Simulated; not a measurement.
# V_O in AlBO3 (R-3c), charge 0

How does the lattice of AlBO3 (R-3c) respond to V_O at charge 0, and which states lie at the filling edge? The model is a cell of 80 host atoms with 1 O taken out.

Calculated with an electronic-structure code; plane-wave PAW DFT, PBEsol; relaxation of all atoms of a supercell.

## Step 1: The structure

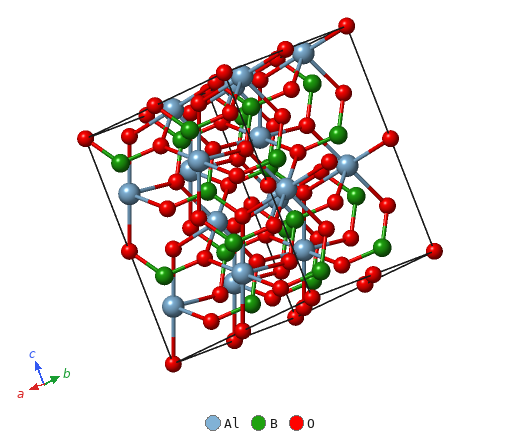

The cell as given, slightly off an axis (aluminium light blue, boron green, oxygen red). Bonds to atoms that aren't drawn are left out. Some periodic images of atoms are drawn too.

The cell holds 79 atoms: 16 Al, 16 B and 47 O. Cell: a = 10.516 Å, b = 10.516 Å, c = 10.516 Å, α = 50.4°, β = 50.4°, γ = 50.4°. It derives from AlBO3 (space group R-3c). Nearest the centre at fractional (0.625, 0.471, 0.279): B62 at 1.38 Å, Al42 at 1.93 Å, Al70 at 1.93 Å, O26 at 2.39 Å, O79 at 2.39 Å, O67 at 2.68 Å, O28 at 2.68 Å, O45 at 2.68 Å.

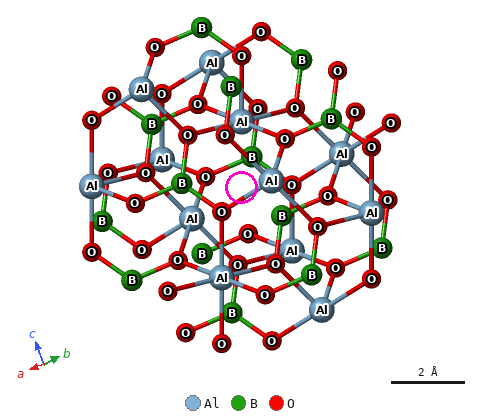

The atoms within 5 Å of the centre. A ring marks the centre wherever it is empty.

Coordinates:

```xyz
79
Lattice="4.4753 2.5838 9.1583 -4.4753 2.5838 9.1583 0.0000 -5.1676 9.1583" Properties=species:S:1:pos:R:3 pbc="T T T"
Al    0.0000    0.0000    0.0000
Al    0.0000    0.0000    6.8687
B     0.0000    0.0000    3.4343
B     0.0000    0.0000   10.3030
O    -1.5468    0.0953    8.0135
O     0.8559    1.2919    8.0135
O    -0.6909    1.3872    5.7239
O     1.5468   -0.0953    5.7239
O    -0.8559   -1.2919    5.7239
O     0.6909   -1.3872    8.0135
Al    0.0000   -2.5838    4.5791
Al    0.0000   -2.5838   11.4478
B     0.0000   -2.5838    8.0135
B     0.0000   -2.5838   14.8822
O    -1.5468   -2.4885   12.5926
O     0.8559   -1.2919   12.5926
O    -0.6909   -1.1966   10.3030
O     1.5468   -2.6791   10.3030
O    -0.8559   -3.8757   10.3030
O     0.6909   -3.9710   12.5926
Al   -2.2377    1.2919    4.5791
Al   -2.2377    1.2919   11.4478
B    -2.2377    1.2919    8.0135
B    -2.2377    1.2919   14.8822
O    -3.7845    1.3872   12.5926
O    -1.3817    2.5838   12.5926
O    -2.9285    2.6791   10.3030
O    -0.6909    1.1966   10.3030
O    -3.0936    0.0000   10.3030
O    -1.5468   -0.0953   12.5926
Al   -2.2377   -1.2919    9.1583
Al   -2.2377   -1.2919   16.0270
B    -2.2377   -1.2919   12.5926
B    -2.2377   -1.2919   19.4613
O    -3.7845   -1.1966   17.1717
O    -1.3817    0.0000   17.1717
O    -2.9285    0.0953   14.8822
O    -0.6909   -1.3872   14.8822
O    -3.0936   -2.5838   14.8822
O    -1.5468   -2.6791   17.1717
Al    2.2377    1.2919    4.5791
Al    2.2377    1.2919   11.4478
B     2.2377    1.2919    8.0135
B     2.2377    1.2919   14.8822
O     3.0936    2.5838   12.5926
O     1.5468    2.6791   10.3030
O     3.7845    1.1966   10.3030
O     1.3817    0.0000   10.3030
O     2.9285   -0.0953   12.5926
Al    2.2377   -1.2919    9.1583
Al    2.2377   -1.2919   16.0270
B     2.2377   -1.2919   12.5926
B     2.2377   -1.2919   19.4613
O     0.6909   -1.1966   17.1717
O     3.0936    0.0000   17.1717
O     1.5468    0.0953   14.8822
O     3.7845   -1.3872   14.8822
O     1.3817   -2.5838   14.8822
O     2.9285   -2.6791   17.1717
Al    0.0000    2.5838    9.1583
Al    0.0000    2.5838   16.0270
B     0.0000    2.5838   12.5926
B     0.0000    2.5838   19.4613
O    -1.5468    2.6791   17.1717
O     0.8559    3.8757   17.1717
O    -0.6909    3.9710   14.8822
O     1.5468    2.4885   14.8822
O    -0.8559    1.2919   14.8822
O     0.6909    1.1966   17.1717
Al    0.0000    0.0000   13.7374
Al    0.0000    0.0000   20.6061
B     0.0000    0.0000   17.1717
B     0.0000    0.0000   24.0404
O    -1.5468    0.0953   21.7509
O     0.8559    1.2919   21.7509
O    -0.6909    1.3872   19.4613
O     1.5468   -0.0953   19.4613
O    -0.8559   -1.2919   19.4613
O     0.6909   -1.3872   21.7509
```

Known beforehand: the electronic dielectric constant, (3.35, 3.35, 3.06), and the static one, (8.63, 8.63, 8.51), computed on the host (DFPT, PBEsol).

The cell's shortest repeat is 9.0 Å.

## Step 2: Geometry, PBEsol

Random displacements of about 0.05 Å break the site symmetry at the start, so that the relaxation can reach a distorted minimum if there is one. Forces are taken at one point at (¼, ¼, ¼).

The input, q0.relax/input.yaml:

```yaml
crystal:
  lattice:
    - [2.23765212, 1.29190906, 4.57913253]
    - [-2.23765212, 1.29190906, 4.57913253]
    - [0.0, -2.58381811, 4.57913253]
  atoms:
    - { symbol: Al, position: [0.0, 0.0, 0.0] }
    - { symbol: Al, position: [0.5, 0.5, 0.5] }
    - { symbol: B, position: [0.25, 0.25, 0.25] }
    - { symbol: B, position: [0.75, 0.75, 0.75] }
    - { symbol: O, position: [0.25, 0.941263, 0.558737] }
    - { symbol: O, position: [0.941263, 0.558737, 0.25] }
    - { symbol: O, position: [0.441263, 0.75, 0.058737] }
    - { symbol: O, position: [0.75, 0.058737, 0.441263] }
    - { symbol: O, position: [0.058737, 0.441263, 0.75] }
    - { symbol: O, position: [0.558737, 0.25, 0.941263] }
  supercell: [2, 2, 2]
  defects: [{ vacancy: 44 }]
basis:
  ecutwfc: 420
  xc_grid: 2
hamiltonian:
  xc: pbesol
kpoints:
  mp_grid: { grid: [1, 1, 1], shift: [0.25, 0.25, 0.25] }
scf:
  occupations: { method: fixed }
  max_iter: 100
output:
  forces: true
  charged_corrections:
    epsilon: [3.35, 3.35, 3.06]
    static_epsilon: [8.63, 8.63, 8.51]
    defect_position: [0.625, 0.471048, 0.278952]
relax:
  f_tol: 0.02
  max_steps: 60
  random_displacement: { amplitude: 0.05, seed: 7081 }
checkpoint:
  write: "../q0.relax.run"
  compress: false
  write_wavefunctions: true
  write_every: 100000
```

Run with:

```
> dft run input.yaml --threads 32 --pin off --max-ram 84787MiB --backend cuda --events-out ev --progress --plain --runs-dir out --max-vram 78GiB
```

Numbers of over 12 decimals in the logs are rounded to 6 here.

The log of the run:

```text
[... repeated set-up lines and file paths are left out, and long positions are rounded to six places ...]
Engine: dft, aarch64-unknown-linux-gnu
Pseudopotentials: kind: paw
Pseudopotential: Al, paw, valence charge 3, recommended cutoff 420 eV (normal), Al.paw
Pseudopotential: B, paw, valence charge 3, recommended cutoff 420 eV (normal), B.paw
Pseudopotential: O, paw, valence charge 6, recommended cutoff 420 eV (normal), O.paw
Functional definition: PBEsol
  exchange = pbesol_x
  correlation = pbesol_c
device memory: the entry about to start is reckoned to put 3.3 GiB on a device that reports 182.5 GiB free (of which the cap on the GPU budget leaves the run 78.0 GiB)
GPU FFT provider: cuFFT
GPU libraries: cuBLAS 13.8.1, cuFFT 12.4.0, cuSOLVER 12.3.2
GPU matrix products: emulated (plane waves: as basis.precision tells), large ones in fixed point in workspaces of 1.00 GiB
Crystal: 79 atoms, lattice volume = 635.403 Å³
Basis set: ecut = 420 eV, 12439 PW (Γ), exchange–correlation on 144×144×144 points (8 copies of the dense FFT grid, shifted against one another)
Bands: 268, of which v1, the nominal top of the filled ones, is band 189 counted from 1 (188 counted from 0)
Symmetry: 1 space group operations
k-points: 1
Non-local potential: Al, projectors of the file, l = 0: 2, l = 1: 2, l = 2: 1
Non-local potential: B, projectors of the file, l = 0: 2, l = 1: 2, l = 2: 1
Non-local potential: O, projectors of the file, l = 0: 2, l = 1: 2, l = 2: 1
PAW form: soft (Blöchl's): semilocal exchange-correlation on the pseudo side does not see the compensation charge
PAW frozen core: Al, regenerated for the run's functional, and the local potential with it (the file was generated under x = pbe(κ = 0.804, μ = 0.219515), c = pbe(β = 0.066725))
PAW frozen core: B, regenerated for the run's functional, and the local potential with it (the file was generated under x = pbe(κ = 0.804, μ = 0.219515), c = pbe(β = 0.066725))
PAW frozen core: O, regenerated for the run's functional, and the local potential with it (the file was generated under x = pbe(κ = 0.804, μ = 0.219515), c = pbe(β = 0.066725))
PAW one-centre angular grid: Al, 110 points (default); XC on 64 Gauss nodes
PAW one-centre angular grid: B, 110 points (default); XC on 64 Gauss nodes
PAW one-centre angular grid: O, 110 points (default); XC on 64 Gauss nodes
Initial density: superposition of atomic densities (neutral atoms: chi_scale 0, normalization atom), corrected by the library's trained network
Initial wavefunctions: pseudopotential atomic-orbital guess
GPU buffer pool allocated for 373248 grid points (all kernels)
GPU transforms: local potential and band sums: pruned to the plane-wave sphere, on 72×72×72
Functional: x = pbesol(κ = 0.804, μ = 0.123457), c = pbesol(β = 0.046)
SCF iter   1: F=—  HF=-37288.459285 eV  |Δ(HF+E_count)|=         —  Δρ=1.46e-2  dr2=1.22e0  Hψ=862
preconditioner: auto → Resta (q_TF=auto, 2.502 Å⁻¹)  ε∞=3.6  [insulator: Δε(μ)=3.733 eV  Ē_g=17.604 eV  n_scr=180 (ndim 8)  ℏωp=28.6 eV  f_vac=0.000  ε∞_Penn≈3.6]
SCF iter   2: F=—  HF=-37288.093529 eV  |Δ(HF+E_count)|=   3.66e-1  Δρ=2.72e-3  dr2=8.70e-2  Hψ=420
SCF iter   3: F=—  HF=-37288.074967 eV  |Δ(HF+E_count)|=   1.86e-2  Δρ=1.46e-3  dr2=2.39e-2  Hψ=344
SCF iter   4: F=—  HF=-37288.066844 eV  |Δ(HF+E_count)|=   8.12e-3  Δρ=3.18e-4  dr2=6.61e-4  Hψ=450
SCF iter   5: F=—  HF=-37288.068406 eV  |Δ(HF+E_count)|=   1.56e-3  Δρ=2.25e-4  dr2=2.30e-4  Hψ=386
SCF iter   6: F=-37288.068346 eV  HF=-37288.068347 eV  |Δ(HF+E_count)|=   5.87e-5  Δρ=3.94e-5  dr2=7.01e-6  Hψ=909
SCF 1 converged in 6 iterations: F = -37288.068346 eV  dr2 = 7.01e-6
  greatest PAW one-centre occupation: 0.865 electrons in one spin orbital (limit 2), on the O atom at site 19 (counted from 0), in its partial waves of l = 0
relax step   1: F+E_penalty+E_count = -37288.06834580 eV  Δ(F+E_penalty+E_count) = +0.000e0 eV  max|allowed force component| = 3.551e0 eV/Å  Δτ_max = 0.0000 Å  (6 SCF iters, dr2 threshold 1.00e-5 eV, accepted)
[... the SCF cycles and remarks between the steps are left out from here to the last step ...]
relax step   2: F+E_penalty+E_count = -37289.81440188 eV  Δ(F+E_penalty+E_count) = -1.746e0 eV  max|allowed force component| = 1.900e0 eV/Å  Δτ_max = 0.0747 Å  (5 SCF iters, dr2 threshold 1.00e-4 eV, accepted)
relax step   3: F+E_penalty+E_count = -37290.45934943 eV  Δ(F+E_penalty+E_count) = -6.449e-1 eV  max|allowed force component| = 1.174e-1 eV/Å  Δτ_max = 0.0532 Å  (5 SCF iters, dr2 threshold 1.00e-4 eV, accepted)
relax step   4: F+E_penalty+E_count = -37290.47103233 eV  Δ(F+E_penalty+E_count) = -1.168e-2 eV  max|allowed force component| = 3.717e-2 eV/Å  Δτ_max = 0.0144 Å  (6 SCF iters, dr2 threshold 8.62e-7 eV, accepted)
SCF iter   1: F=—  HF=-37290.470342 eV  |Δ(HF+E_count)|=         —  Δρ=4.05e-4  dr2=7.08e-4  Hψ=525
SCF iter   2: F=—  HF=-37290.470186 eV  |Δ(HF+E_count)|=   1.56e-4  Δρ=2.10e-4  dr2=1.73e-4  Hψ=277
SCF iter   3: F=—  HF=-37290.470152 eV  |Δ(HF+E_count)|=   3.42e-5  Δρ=5.53e-5  dr2=1.31e-5  Hψ=341
SCF iter   4: F=—  HF=-37290.471894 eV  |Δ(HF+E_count)|=   1.74e-3  Δρ=1.61e-5  dr2=1.17e-6  Hψ=376
SCF iter   5: F=-37290.471894 eV  HF=-37290.471894 eV  |Δ(HF+E_count)|=   9.56e-8  Δρ=3.61e-6  dr2=7.24e-8  Hψ=834
SCF 5 converged in 5 iterations: F = -37290.471894 eV  dr2 = 7.24e-8
relax step   5: F+E_penalty+E_count = -37290.47189357 eV  Δ(F+E_penalty+E_count) = -8.612e-4 eV  max|allowed force component| = 8.615e-3 eV/Å  Δτ_max = 0.0044 Å  (5 SCF iters, accepted)
NSCF: frozen V_eff on 1 k-points
the band table was solved once a step of the walk had ended and its energy, with any forces and stress, was formed, with the checks that follow a solve (1643 applications of the Hamiltonian). They found nothing against the state; [...]
SCF converged after 5 iterations
Free energy (F): -37290.471894 eV
Harris-Foulkes:  -37290.471894 eV  (|F-HF|=2.51e-8)
Internal energy: -37290.471894 eV  (E = F + TS)
E sigma→0 (E₀):  -37290.471894 eV
Fermi energy:    8.581810 eV
--- Per-component energies (eV) ---
  E_band       = -64.875533
  E_kinetic    = 9552.003152
  E_local      = -16566.391807  (includes V_loc(G=0)·N_el)
  E_nonlocal   = 2611.632173
  E_hartree    = 5835.203966
  E_xc         = -4593.582590
  E_vxc        = -5509.083167  (∫ρ·V_xc dr)
  E_paw        = -15680.870291  (= ΣΔE_a)
  E_vpaw       = -1823.561203  (= ΣTr[D̂ρ^β])
  E_aug_tail   = 0.119730  (compensation charges beyond the density's cutoff)
  E_ewald      = -18450.786357
  E_core_change = 2.200131  (= ΣΔE_core)
  E_smearing   = -0.000000  (= −TS)
  E_closure    = 0.000000  (closes the sum)
  Σ components = -37290.471894   (vs F -37290.471894, Δ=0.00e0)
--- Forces (eV/Å), atoms counted from 1 ---
  atom   1  Al    -0.00087217     0.00089537     0.00073966
  atom   2  Al    -0.00168924    -0.00099945     0.00045946
  [... 4 atoms left out ...]
  [... 73 more lines of this table ...]
  max |Σ_I F_I| component: 7.36e-5 eV/Å
--- Band table (eV) ---
  k-point 0: bands = ["-13.2054", "-12.8153", "-12.2286", "-12.2090", "-12.1987", "-12.1873", "-12.1762", "-12.1468", "-12.0375", [... rest cut ...]
--- Relaxed structure (5 steps of the walk, 5 accepted, 0 SCFs on fresh bases) ---
  F+E_penalty+E_count = -37290.47189357 eV   max|allowed force component| = 8.615e-3 eV/Å
  atoms:
    - { symbol: Al, position: [-0.000690, 0.000562, -0.000429] }
    - { symbol: Al, position: [0.249804, 0.250756, 0.248414] }
    [... 4 atoms left out ...]
  [... 73 more lines of this table ...]
```

It took 3.3 s on 1 × NVIDIA GB200 with 32 threads of Arm Neoverse V2, shared host; peak memory 1.4 GiB.

The steps of the relaxation:

| step | energy less that of the first step (eV) | largest force component (eV/Å) |
| --- | --- | --- |
| 1 | 0.0000 | 3.5510 |
| 2 | -1.7461 | 1.9001 |
| 3 | -2.3910 | 0.1174 |
| 4 | -2.4027 | 0.0372 |
| 5 | -2.4035 | 0.0086 |

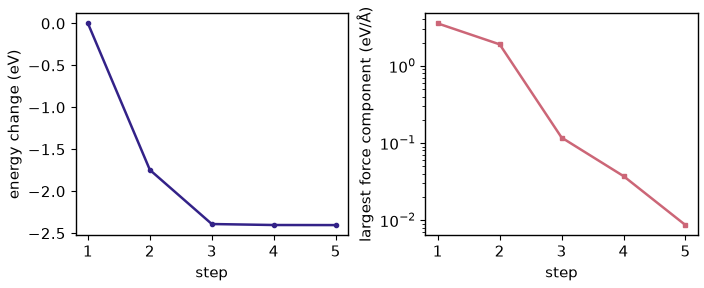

Energy and largest force along the relaxation.

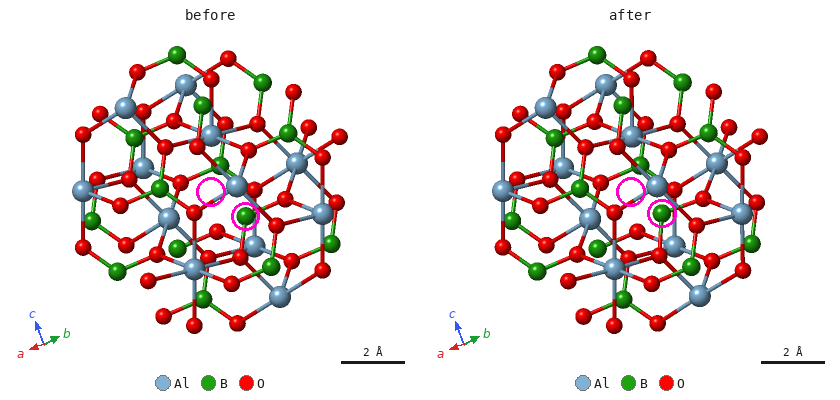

Before and after: the atoms that start within 5 Å of the centre. B62, which moves most, is ringed if it is among them. A ring with no atom in it marks the empty centre.

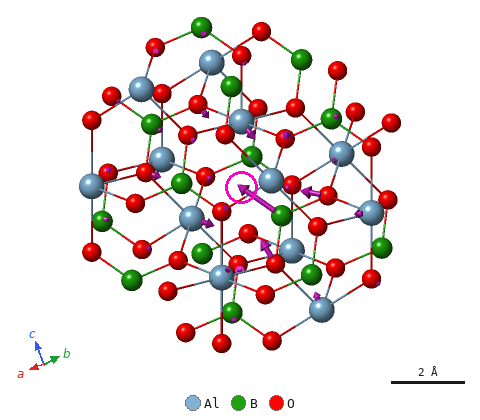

Displacements in the relaxation from the typed sites near the centre, exaggerated, the mean shift taken out; the longest in the cell stands for 0.16 Å. A ring marks the centre wherever it is empty.

The atoms that moved most (Å, from the sites as typed, ahead of the random displacement, the mean shift of all atoms taken out):

```csv
atom,dx,dy,dz,length
B62,0.079,-0.136,0.000,0.157
O26,0.057,-0.044,-0.009,0.073
O79,0.009,-0.071,0.010,0.072
Al42,-0.034,0.030,-0.002,0.045
Al70,-0.010,0.044,0.002,0.045
O49,-0.023,0.022,0.007,0.033
O16,-0.008,0.031,-0.007,0.032
Al41,0.025,-0.012,-0.011,0.030
```

The largest force component ends at 0.0086 eV/Å, within the tolerance of 0.02 eV/Å. The energy fell by 2.40 eV, counted from the randomly displaced start.

The atoms nearest to the centre after the run:

| atom | distance (Å) |
| --- | --- |
| B62 | 1.229 |
| Al70 | 1.895 |
| Al42 | 1.901 |
| O79 | 2.325 |
| O26 | 2.326 |
| O49 | 2.649 |
| O16 | 2.651 |
| O67 | 2.664 |
| O28 | 2.678 |
| O45 | 2.679 |
| O30 | 2.682 |

## Step 3: Summary of results

| Quantity | Value |
| --- | --- |
| charge | 0 |
| total moment | none, the run has no spin polarisation |
| energy gained in the first finished relaxation of this state as set up | 2.40 eV, from the randomly displaced start |
| largest displacement from the ideal sites | 0.16 Å |
| atoms nearest to the centre | B 1.23, Al 1.90, Al 1.90, O 2.32, O 2.33, O 2.65, O 2.65, O 2.66, O 2.68, O 2.68, O 2.68 Å |

At charge 0 the cell relaxes by 2.40 eV from its start (a figure that depends in part on that start) in its first finished relaxation; after the last one (PBEsol) atoms stand up to 0.16 Å from the ideal sites. The energy fell by 2.404 eV from the randomly displaced start; against the sites as typed, B62 ends farthest off, by 0.16 Å, once the mean shift is taken out. The character of the states at the filling edge was not obtained, because no run with that analysis finished for this charge. Limits: one k-point off the zone centre stands for the whole zone; the images are only 9.0 Å apart; PBEsol makes the gap too small and tends to spread out bound carriers.

[Logs are printed without paths, hosts, clocks, repeated set-up lines and the standing remarks that a program may print on its own settings, such as how far it seeks lower states.]

[Hosts, paths, dates, database ids (printed as entryN), source tags and the programs' standing remarks are cut or masked in the printed files.]

[A defect's name tells the site on which it was built; relaxed atoms can leave that site.]

[For some hosts the program warned that the k-mesh of the response run may be too coarse for force constants and the static dielectric constant; such warnings are not shown here.]
